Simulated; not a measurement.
# Vibrational modes of SrO

SrO, hexagonal, space group P6₃/mmc (No. 194); a = 4.189 Å and c = 5.050 Å. Drawn are three of the zone-centre modes. The arrows give direction and relative size of each atom's displacement. Modes computed with LDA by linear response (a plane-wave cutoff of 420 eV and 9 × 9 × 6 k-points), at the computed lattice constants.

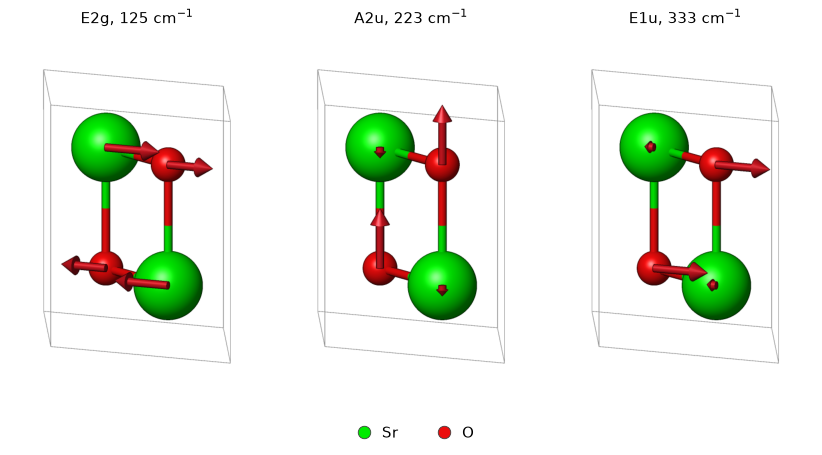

The E2g mode at 125 cm⁻¹ is twofold, so the motion can also point elsewhere; in it Sr has 89 % of the kinetic energy. It absorbs no infrared light. The A2u mode at 223 cm⁻¹: O has 85 % of the kinetic energy. It absorbs infrared light. The E1u mode at 333 cm⁻¹ is twofold, so the motion can also point elsewhere; in it O has 85 % of the kinetic energy. It absorbs infrared light. The electric field that a polar vibration sets up near the zone centre splits off a longitudinal mode at a higher frequency, which isn't drawn here.

SrO normally takes another structure (Fm3̄m).

The run (DFPT phonons, LDA, SrO, 4 atoms, k-mesh 9×9×6, cutoff 420 eV) took 54 s on 2 threads of Intel Xeon 6975P-C (Granite Rapids), shared host.
